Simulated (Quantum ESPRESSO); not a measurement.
# CrAgS2: parallel and opposed starts, part 2 of 2

Wanted: the moments of CrAgS2 and the energy of each order that was tried.

Quantum ESPRESSO 7.5; LDA with U = 3.5 eV on Cr d (ortho-atomic projectors); plane waves with GBRV 1.5 LDA potentials, no spin-orbit coupling.

So far, absolute magnetization (μB): step 2 (run 1 (ferro +)) 3.64.

The database entry behind the starting cell differs from later determinations by our own check (c about 0.3 % short), so it need not match the best structure at ambient conditions.

## 3. Start 2: antiferro q=(0,0,1/2) +−

The cell is doubled to 8 atoms to hold this order. The wavevector q is in fractions of the reciprocal vectors of the crystal's primitive cell, as the cells of these inputs are built from it; moments change sign between cells as cos(2π q·R).

The input, pw.in:

```
&CONTROL
  calculation = 'scf'
  prefix = 'pwscf'
  outdir = './tmp'
  pseudo_dir = './pseudo'
  disk_io = 'nowf'
/
&SYSTEM
  ibrav = 0
  nat = 8
  ntyp = 4
  ecutwfc = 40
  ecutrho = 280
  nbnd = 58
  occupations = 'smearing'
  smearing = 'fd'
  degauss = 0.00367493
  nspin = 2
  starting_magnetization(1) = 0.2143
  starting_magnetization(2) = -0.2143
  starting_magnetization(3) = 0
  starting_magnetization(4) = 0
/
&ELECTRONS
  conv_thr = 1.6d-08
  electron_maxstep = 150
  mixing_beta = 0.3
/
ATOMIC_SPECIES
Cr1    51.9961 cr_lda_v1.5.uspp.F.UPF
Cr2    51.9961 cr_lda_v1.5.uspp.F.UPF
Ag    107.8682 ag_lda_v1.4.uspp.F.UPF
S      32.0600 s_lda_v1.4.uspp.F.UPF
CELL_PARAMETERS angstrom
   1.7487000000    1.0096124157    6.8270000000
  -1.7487000000    1.0096124157    6.8270000000
   0.0000000000   -4.0384496630   13.6540000000
ATOMIC_POSITIONS crystal
Cr1     0.0000000000    0.0000000000    0.0000000000
Cr2     0.0000000000    0.0000000000    0.5000000000
Ag      0.1560000000    0.1560000000    0.0780000000
Ag      0.1560000000    0.1560000000    0.5780000000
S       0.2713000000    0.2713000000    0.1356500000
S       0.2713000000    0.2713000000    0.6356500000
S       0.7341000000    0.7341000000    0.3670500000
S       0.7341000000    0.7341000000    0.8670500000
K_POINTS automatic
6 6 3 0 0 0
HUBBARD {ortho-atomic}
U Cr1-3d 3.5000
U Cr2-3d 3.5000
```

Started as:

```sh
> OMP_NUM_THREADS=1 mpirun -n 4 pw.x -nk 4 -in pw.in > pw.out
```

What it wrote:

```text
[banner, memory and clock lines left out]
Program PWSCF v.7.5 starts

     Message from routine setup:
     using ibrav=0 with symmetry is DISCOURAGED, use correct ibrav instead

     bravais-lattice index     =            0
     lattice parameter (alat)  =      13.4536  a.u.
     unit-cell volume          =     976.0628 (a.u.)^3
     number of atoms/cell      =            8
     number of atomic types    =            4
     number of electrons       =        90.00
     number of Kohn-Sham states=           58
     kinetic-energy cutoff     =      40.0000  Ry
     charge density cutoff     =     280.0000  Ry
     scf convergence threshold =      1.6E-08
     mixing beta               =       0.3000
     number of iterations used =            8  plain     mixing
     Exchange-correlation=  SLA  PZ   NOGX NOGC
                           (   1   1   0   0   0   0   0)
     Hubbard projectors: ortho-atomic
     Hubbard parameters of DFT+U (Dudarev formulation) in eV:
     U(Cr1-3d) =  3.5000
     U(Cr2-3d) =  3.5000

     Internal variables: lda_plus_u =T, lda_plus_u_kind = 0

     Internal variables: orbital_resolved =F, hub_pot_fix =F, apply_U = F

     celldm(1)=  13.453629  celldm(2)=   0.000000  celldm(3)=   0.000000
     celldm(4)=   0.000000  celldm(5)=   0.000000  celldm(6)=   0.000000

     crystal axes: (cart. coord. in units of alat)
               a(1) = (   0.245626   0.141812   0.958935 )
               a(2) = (  -0.245626   0.141812   0.958935 )
               a(3) = (   0.000000  -0.567249   1.917871 )

     reciprocal axes: (cart. coord. in units 2 pi/alat)
               b(1) = (  2.035613  1.175262  0.347608 )
               b(2) = ( -2.035613  1.175262  0.347608 )
               b(3) = ( -0.000000 -1.175262  0.173804 )

     PseudoPot. # 1 for Cr read from file:
     cr_lda_v1.5.uspp.F.UPF
     Pseudo is Ultrasoft + core correction, Zval = 14.0

     PseudoPot. # 2 for Cr read from file:
     cr_lda_v1.5.uspp.F.UPF
     Pseudo is Ultrasoft + core correction, Zval = 14.0

     PseudoPot. # 3 for Ag read from file:
     ag_lda_v1.4.uspp.F.UPF
     Pseudo is Ultrasoft + core correction, Zval = 19.0

     PseudoPot. # 4 for S  read from file:
     s_lda_v1.4.uspp.F.UPF
     Pseudo is Ultrasoft + core correction, Zval =  6.0

     atomic species   valence    mass     pseudopotential
     Cr1              14.00    51.99610     Cr( 1.00)
     Cr2              14.00    51.99610     Cr( 1.00)
     Ag               19.00   107.86820     Ag( 1.00)
     S                 6.00    32.06000     S ( 1.00)

     Starting magnetic structure
     atomic species   magnetization
     Cr1             0.214
     Cr2            -0.214
     Ag              0.000
     S               0.000

      2 Sym. Ops. (no inversion) found

   Cartesian axes

     site n.     atom                  positions (alat units)
         1        Cr1    tau(   1) = (   0.0000000   0.0000000   0.0000000  )
         2        Cr2    tau(   2) = (   0.0000000  -0.2836247   0.9589354  )
         3        Ag     tau(   3) = (  -0.0000000  -0.0000000   0.4487817  )
         4        Ag     tau(   4) = (  -0.0000000  -0.2836247   1.4077171  )
         5        S      tau(   5) = (   0.0000000  -0.0000000   0.7804775  )
         6        S      tau(   6) = (   0.0000000  -0.2836247   1.7394128  )
         7        S      tau(   7) = (  -0.0000000  -0.0000000   2.1118633  )
         8        S      tau(   8) = (  -0.0000000  -0.2836247   3.0707987  )

     number of k points=    34  Fermi-Dirac smearing, width (Ry)=  0.0037
                       cart. coord. in units 2pi/alat
        k(    1) = (   0.0000000   0.0000000   0.0000000), wk =   0.0092593
        k(    2) = (  -0.0000000  -0.3917540   0.0579346), wk =   0.0185185
        k(    3) = (  -0.3392689   0.1958770   0.0579346), wk =   0.0370370
        k(    4) = (  -0.3392689  -0.1958770   0.1158692), wk =   0.0370370
        k(    5) = (  -0.3392689   0.5876309   0.0000000), wk =   0.0370370
        [... 29 further k-points ...]

     Dense  grid:    77257 G-vectors     FFT dimensions: (  72,  72, 144)

     Smooth grid:    33311 G-vectors     FFT dimensions: (  60,  60, 120)

     Check: negative core charge=   -0.000003
     Generating pointlists ...
     new r_m :   0.1382 (alat units)  1.8597 (a.u.) for type    1
     new r_m :   0.1382 (alat units)  1.8597 (a.u.) for type    2
     new r_m :   0.1368 (alat units)  1.8408 (a.u.) for type    3
     new r_m :   0.1368 (alat units)  1.8408 (a.u.) for type    4

     Initial potential from superposition of free atoms

     starting charge      86.9998, renormalised to      90.0000

     negative rho (up, down):  6.478E-04 6.478E-04

     STARTING HUBBARD OCCUPATIONS:

     =================== HUBBARD OCCUPATIONS ===================
     ------------------------ ATOM    1 ------------------------
     Tr[ns(  1)] (up, down, total) =   3.40000  0.00000  3.40000
     Atomic magnetic moment for atom   1 =   3.40000
     [... lines left out ...]
     ------------------------ ATOM    2 ------------------------
     Tr[ns(  2)] (up, down, total) =   0.00000  3.40000  3.40000
     Atomic magnetic moment for atom   2 =  -3.40000
     [... lines left out ...]
     Number of occupied Hubbard levels =    6.8000

     Atomic wfc used for Hubbard projectors are orthogonalized

     Starting wfcs are   62 randomized atomic wfcs

     Self-consistent Calculation

     iteration #  1     ecut=    40.00 Ry     beta= 0.30
     Davidson diagonalization with overlap
     ethr =  1.00E-02,  avg # of iterations =  5.6

     =================== HUBBARD OCCUPATIONS ===================
     ------------------------ ATOM    1 ------------------------
     Tr[ns(  1)] (up, down, total) =   4.84769  3.83068  8.67838
     Atomic magnetic moment for atom   1 =   1.01701
     [... lines left out ...]
     ------------------------ ATOM    2 ------------------------
     Tr[ns(  2)] (up, down, total) =   3.82972  4.84795  8.67768
     Atomic magnetic moment for atom   2 =  -1.01823
     [... lines left out ...]
     Number of occupied Hubbard levels =   17.3561

     negative rho (up, down):  5.847E-05 5.825E-05

     total energy              =    -992.98477394 Ry
     estimated scf accuracy    <     104.03046224 Ry

     total magnetization       =    -0.00 Bohr mag/cell
     absolute magnetization    =     2.93 Bohr mag/cell

     iteration #  2     ecut=    40.00 Ry     beta= 0.30
     Davidson diagonalization with overlap
     ethr =  1.00E-02,  avg # of iterations =  4.5

     negative rho (up, down):  1.680E-04 1.678E-04

     total energy              =   -1030.99026911 Ry
     estimated scf accuracy    <     191.40202427 Ry

     total magnetization       =    -0.00 Bohr mag/cell
     absolute magnetization    =     0.22 Bohr mag/cell

     [... further iterations left out ...]

     iteration # 19     ecut=    40.00 Ry     beta= 0.30
     Davidson diagonalization with overlap
     ethr =  3.53E-10,  avg # of iterations =  2.1

     negative rho (up, down):  3.310E-03 3.310E-03

     total energy              =   -1038.67392680 Ry
     estimated scf accuracy    <       0.00000009 Ry

     total magnetization       =     0.00 Bohr mag/cell
     absolute magnetization    =     7.04 Bohr mag/cell

     iteration # 20     ecut=    40.00 Ry     beta= 0.30
     Davidson diagonalization with overlap
     ethr =  9.89E-11,  avg # of iterations =  2.7

     negative rho (up, down):  3.310E-03 3.310E-03

     Magnetic moment per site  (integrated on atomic sphere of radius R)
     atom   1 (R=0.138)  charge= 11.8492  magn=  2.8707
     atom   2 (R=0.138)  charge= 11.8492  magn= -2.8707
     atom   3 (R=0.137)  charge= 16.3937  magn=  0.0005
     atom   4 (R=0.137)  charge= 16.3937  magn= -0.0005
     atom   5 (R=0.137)  charge=  4.0203  magn= -0.0408
     atom   6 (R=0.137)  charge=  4.0203  magn=  0.0408
     atom   7 (R=0.137)  charge=  3.9875  magn=  0.0301
     atom   8 (R=0.137)  charge=  3.9875  magn= -0.0301

     End of self-consistent calculation

     =================== HUBBARD OCCUPATIONS ===================
     ------------------------ ATOM    1 ------------------------
     Tr[ns(  1)] (up, down, total) =   3.85049  0.57282  4.42330
     Atomic magnetic moment for atom   1 =   3.27767
     [... lines left out ...]
     ------------------------ ATOM    2 ------------------------
     Tr[ns(  2)] (up, down, total) =   0.57283  3.85050  4.42333
     Atomic magnetic moment for atom   2 =  -3.27768
     [... lines left out ...]
     Number of occupied Hubbard levels =    8.8466

     [... lines left out ...]
     the Fermi energy is    10.2958 ev

!    total energy              =   -1038.67392683 Ry
     estimated scf accuracy    <          7.5E-09 Ry
     smearing contrib. (-TS)   =      -0.00000102 Ry
     internal energy E=F+TS    =   -1038.67392581 Ry

     The total energy is F=E-TS. E is the sum of the following terms:
     one-electron contribution =    -568.64483612 Ry
     hartree contribution      =     316.61106952 Ry
     xc contribution           =    -135.47060310 Ry
     ewald contribution        =    -651.43877931 Ry
     Hubbard energy            =       0.26922320 Ry

     total magnetization       =    -0.00 Bohr mag/cell
     absolute magnetization    =     7.04 Bohr mag/cell

     convergence has been achieved in  20 iterations
```

Elapsed: 6.2 min, on 4 MPI ranks of Intel Xeon Platinum 8488C (Sapphire Rapids), shared host; peak memory 1.2 GiB; 25 min of CPU time.

Spin moment in the atom's sphere by atom:

| atom | spin moment in the atom's sphere (μB) |
| --- | --- |
| Cr1 | 2.87 |
| Cr2 | -2.87 |
| Ag3 | 0.00 |
| Ag4 | 0.00 |
| S5 | -0.04 |
| S6 | 0.04 |
| S7 | 0.03 |
| S8 | -0.03 |

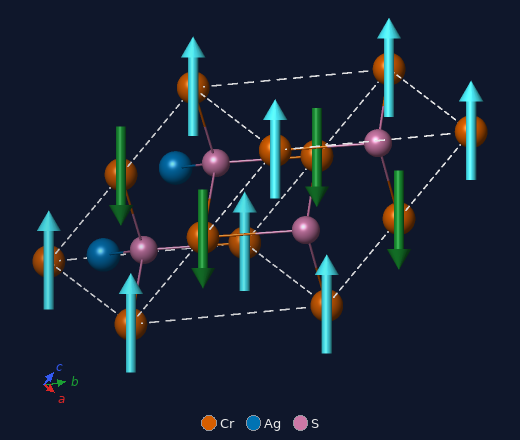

Spin moment in the atom's sphere as arrows, the longest 2.87 μB. Up and down stand for the sign. Arrows give size and sign along the axis of quantisation, drawn up and down the page. The two directions have two colours. Bonds to atoms that aren't drawn are left out. Some periodic images of atoms are drawn too.

Read from the output:

* smearing term TS: 1.39e-5 eV
* magnetization: 0 μB
* absolute magnetization: 7.044 μB
* final state: antiferromagnetic

## 4. Energies of the orders

An order is kept where moments of 0.15 μB or more survive with the typed signs; meshes match where a doubled cell samples the same k points as the first cell.

Orders:

| start | final state | typed order kept | energy over the lowest (meV a seeded atom) | largest site moment (μB) | net moment (μB a cell of the first run) | mesh matched | CPU time (s) |
| --- | --- | --- | --- | --- | --- | --- | --- |
| ferro + | ferromagnetic | yes | 0 | 2.918 | 3 | yes | 318.9 |
| antiferro q=(0,0,1/2) +- | antiferromagnetic | yes | 37.46 | 2.871 | 0 | yes | 1476 |

## 5. The lowest state again, with its states saved

The input, pw.in:

```
&CONTROL
  calculation = 'scf'
  prefix = 'pwscf'
  outdir = './tmp'
  pseudo_dir = './pseudo'
  disk_io = 'low'
/
&SYSTEM
  ibrav = 0
  celldm(1) = 8
  nat = 4
  ntyp = 3
  ecutwfc = 40
  ecutrho = 280
  nbnd = 37
  occupations = 'smearing'
  smearing = 'fd'
  degauss = 0.00367493
  nspin = 2
  starting_magnetization(1) = 0.2143
  starting_magnetization(2) = 0
  starting_magnetization(3) = 0
/
&ELECTRONS
  conv_thr = 8d-09
  electron_maxstep = 150
  mixing_beta = 0.3
/
ATOMIC_SPECIES
Cr     51.9961 cr_lda_v1.5.uspp.F.UPF
Ag    107.8682 ag_lda_v1.4.uspp.F.UPF
S      32.0600 s_lda_v1.4.uspp.F.UPF
CELL_PARAMETERS alat
   0.4130705092666    0.2384863697119    1.6126450316025
  -0.4130705092666    0.2384863697119    1.6126450316025
   0.0000000000000   -0.4769727394473    1.6126450316025
ATOMIC_POSITIONS crystal
Cr      0.0000000000    0.0000000000    0.0000000000
Ag      0.1560000000    0.1560000000    0.1560000000
S       0.2713000000    0.2713000000    0.2713000000
S       0.7341000000    0.7341000000    0.7341000000
K_POINTS automatic
6 6 6 0 0 0
HUBBARD {ortho-atomic}
U Cr-3d 3.5000
```

What it wrote:

```text
     [... lines left out ...]
Program PWSCF v.7.5 starts
     [... lines left out ...]
     number of atoms/cell      =            4
     [... lines left out ...]
     number of electrons       =        45.00
     number of Kohn-Sham states=           37
     kinetic-energy cutoff     =      40.0000  Ry
     charge density cutoff     =     280.0000  Ry
     scf convergence threshold =      8.0E-09
     [... lines left out ...]
      6 Sym. Ops. (no inversion) found
     [... lines left out ...]
     number of k points=    32  Fermi-Dirac smearing, width (Ry)=  0.0037
     [... lines left out ...]
     iteration # 18     ecut=    40.00 Ry     beta= 0.30
     [... lines left out ...]
     Magnetic moment per site  (integrated on atomic sphere of radius R)
     atom   1 (R=0.232)  charge= 11.8534  magn=  2.9180
     atom   2 (R=0.230)  charge= 16.3934  magn= -0.0188
     atom   3 (R=0.230)  charge=  4.0183  magn= -0.1312
     atom   4 (R=0.230)  charge=  3.9880  magn= -0.0941
     [... lines left out ...]
     Tr[ns(  1)] (up, down, total) =   3.87313  0.55285  4.42598
     [... lines left out ...]
     the Fermi energy is    10.2270 ev
!    total energy              =    -519.33971658 Ry
     estimated scf accuracy    <          4.2E-09 Ry
     smearing contrib. (-TS)   =      -0.00000220 Ry
     [... lines left out ...]
     total magnetization       =     3.00 Bohr mag/cell
     absolute magnetization    =     3.64 Bohr mag/cell
     convergence has been achieved in  18 iterations
```

Elapsed: 87 s, on 4 MPI ranks; peak memory 0.63 GiB; 5.8 min of CPU time.

This step gave:

```
smearing term TS       : 2.99e-5 eV
magnetization          : 3 μB
absolute magnetization : 3.642 μB
final state            : ferromagnetic
largest moment         : 2.918 μB
```

## 6. Another way to count moments

projwfc.x projects the saved states on orthogonalised atomic orbitals of the pseudopotential files.

What it wrote:

```text
[banner, memory and clock lines left out]
Program PROJWFC v.7.5 starts

     [... lines left out ...]
     IMPORTANT: XC functional enforced from input :
     Exchange-correlation= PZ
                           (   1   1   0   0   0   0   0)
     Any further DFT definition will be discarded
     Please, verify this is what you really want

     G-vector sticks info

     Check: negative core charge=   -0.000003

     negative rho (up, down):  0.000E+00 3.392E-03

     Gaussian broadening (read from input): ngauss,degauss=   0    0.010000

     Calling projwave ....

  Problem Sizes
  natomwfc =           31
  nbnd     =           37
  nkstot   =           64
  npwx     =         2120
  nkb      =           72

     Atomic states used for projection
     (read from pseudopotential files):

     state #   1: atom   1 (Cr ), wfc  1 (l=0 m= 1)
     state #   2: atom   1 (Cr ), wfc  2 (l=1 m= 1)
     state #   3: atom   1 (Cr ), wfc  2 (l=1 m= 2)
     state #   4: atom   1 (Cr ), wfc  2 (l=1 m= 3)
     state #   5: atom   1 (Cr ), wfc  3 (l=0 m= 1)
     state #   6: atom   1 (Cr ), wfc  4 (l=2 m= 1)
     state #   7: atom   1 (Cr ), wfc  4 (l=2 m= 2)
     state #   8: atom   1 (Cr ), wfc  4 (l=2 m= 3)
     state #   9: atom   1 (Cr ), wfc  4 (l=2 m= 4)
     state #  10: atom   1 (Cr ), wfc  4 (l=2 m= 5)
     state #  11: atom   2 (Ag ), wfc  1 (l=0 m= 1)
     state #  12: atom   2 (Ag ), wfc  2 (l=1 m= 1)
     state #  13: atom   2 (Ag ), wfc  2 (l=1 m= 2)
     state #  14: atom   2 (Ag ), wfc  2 (l=1 m= 3)
     state #  15: atom   2 (Ag ), wfc  3 (l=2 m= 1)
     state #  16: atom   2 (Ag ), wfc  3 (l=2 m= 2)
     state #  17: atom   2 (Ag ), wfc  3 (l=2 m= 3)
     state #  18: atom   2 (Ag ), wfc  3 (l=2 m= 4)
     state #  19: atom   2 (Ag ), wfc  3 (l=2 m= 5)
     state #  20: atom   2 (Ag ), wfc  4 (l=0 m= 1)
     state #  21: atom   2 (Ag ), wfc  5 (l=1 m= 1)
     state #  22: atom   2 (Ag ), wfc  5 (l=1 m= 2)
     state #  23: atom   2 (Ag ), wfc  5 (l=1 m= 3)
     state #  24: atom   3 (S  ), wfc  1 (l=0 m= 1)
     state #  25: atom   3 (S  ), wfc  2 (l=1 m= 1)
     state #  26: atom   3 (S  ), wfc  2 (l=1 m= 2)
     state #  27: atom   3 (S  ), wfc  2 (l=1 m= 3)
     state #  28: atom   4 (S  ), wfc  1 (l=0 m= 1)
     state #  29: atom   4 (S  ), wfc  2 (l=1 m= 1)
     state #  30: atom   4 (S  ), wfc  2 (l=1 m= 2)
     state #  31: atom   4 (S  ), wfc  2 (l=1 m= 3)

 [... projections of the bands left out ...]

Lowdin Charges:

     Atom #   1: total charge =  12.9216, s =  2.4999, p =  5.9958, d =  4.4260,
                 spin up      =   8.1421, s =  1.2706,
                 spin up      =   8.1421, p =  2.9984, pz=  0.9994, px=  0.9995, py=  0.9995,
                 spin up      =   8.1421, d =  3.8731, dz2=  0.9729, dxz=  0.6293, dyz=  0.6293, dx2-y2=  0.8208, dxy=  0.8208,
                 spin down    =   4.7796, s =  1.2293,
                 spin down    =   4.7796, p =  2.9974, pz=  0.9991, px=  0.9991, py=  0.9991,
                 spin down    =   4.7796, d =  0.5528, dz2=  0.0411, dxz=  0.1553, dyz=  0.1553, dx2-y2=  0.1006, dxy=  0.1006,
                 polarization =   3.3625, s =  0.0413, p =  0.0010, d =  3.3203,
     Atom #   2: total charge =  19.3343, s =  2.5023, p =  7.0279, d =  9.8041,
                 spin up      =   9.6615, s =  1.2544,
                 spin up      =   9.6615, p =  3.5144, pz=  1.2326, px=  1.1409, py=  1.1409,
                 spin up      =   9.6615, d =  4.8927, dz2=  0.9646, dxz=  0.9783, dyz=  0.9783, dx2-y2=  0.9857, dxy=  0.9857,
                 spin down    =   9.6728, s =  1.2480,
                 spin down    =   9.6728, p =  3.5135, pz=  1.2336, px=  1.1399, py=  1.1399,
                 spin down    =   9.6728, d =  4.9113, dz2=  0.9616, dxz=  0.9864, dyz=  0.9864, dx2-y2=  0.9885, dxy=  0.9885,
                 polarization =  -0.0113, s =  0.0064, p =  0.0009, d = -0.0186,
     Atom #   3: total charge =   6.2873, s =  1.6773, p =  4.6099, d =  0.0000,
                 spin up      =   3.0253, s =  0.8354,
                 spin up      =   3.0253, p =  2.1899, pz=  0.7137, px=  0.7381, py=  0.7381,
                 spin up      =   3.0253, d =  0.0000, dz2=  0.0000, dxz=  0.0000, dyz=  0.0000, dx2-y2=  0.0000, dxy=  0.0000,
                 spin down    =   3.2620, s =  0.8419,
                 spin down    =   3.2620, p =  2.4200, pz=  0.7563, px=  0.8319, py=  0.8319,
                 spin down    =   3.2620, d =  0.0000, dz2=  0.0000, dxz=  0.0000, dyz=  0.0000, dx2-y2=  0.0000, dxy=  0.0000,
                 polarization =  -0.2367, s = -0.0065, p = -0.2302, d =  0.0000,
     Atom #   4: total charge =   6.2584, s =  1.6652, p =  4.5932, d =  0.0000,
                 spin up      =   3.0483, s =  0.8312,
                 spin up      =   3.0483, p =  2.2171, pz=  0.7314, px=  0.7428, py=  0.7428,
                 spin up      =   3.0483, d =  0.0000, dz2=  0.0000, dxz=  0.0000, dyz=  0.0000, dx2-y2=  0.0000, dxy=  0.0000,
                 spin down    =   3.2101, s =  0.8340,
                 spin down    =   3.2101, p =  2.3761, pz=  0.7686, px=  0.8037, py=  0.8037,
                 spin down    =   3.2101, d =  0.0000, dz2=  0.0000, dxz=  0.0000, dyz=  0.0000, dx2-y2=  0.0000, dxy=  0.0000,
                 polarization =  -0.1617, s = -0.0028, p = -0.1590, d =  0.0000,
     Spilling Parameter:   0.0044
```

The job ended after 2.4 s (4 MPI ranks; peak memory 0.41 GiB).

| atom | moment in the sphere (μB) | Löwdin moment (μB) | Löwdin charge (e) |
| --- | --- | --- | --- |
| Cr1 | 2.918 | 3.362 | 12.922 |
| Ag2 | -0.019 | -0.011 | 19.334 |
| S3 | -0.131 | -0.237 | 6.287 |
| S4 | -0.094 | -0.162 | 6.258 |

## 7. Occupations of the corrected shells in the lowest state

Occupations of the Hubbard shells:

| block | type | shell | spin | electrons | occupation numbers |
| --- | --- | --- | --- | --- | --- |
| 1 | Cr | 3d | up | 3.873 | 0.477 0.477 0.973 0.973 0.973 |
| 1 | Cr | 3d | down | 0.5529 | 0.041 0.048 0.048 0.208 0.208 |

## 8. Results

```
lowest state found      : ferromagnetic (from ferro +)
largest site moment     : 2.92 μB
next state with moments : antiferromagnetic, 37.5 meV a seeded atom higher
```

The largest moment reads 2.92 μB in the sphere and 3.36 μB by Löwdin projection; a site moment hangs on how space is shared out. This is the lowest of 2 collinear or spinless starts, no proof of the ground state.

[Logs and program files are shortened in this print: banners, set-up blocks, solver, clock and traceback lines can be left out without a mark of their own.]

[Logs are printed without paths, hosts, clocks, repeated set-up lines and the standing remarks that a program may print on its own settings, such as how far it seeks lower states.]

[Hosts, paths, dates, database ids (printed as entryN), source tags and the programs' standing remarks are cut or masked in the printed files.]

[Where a cell is said to come from a database of computed structures, the database is the Materials Project.]
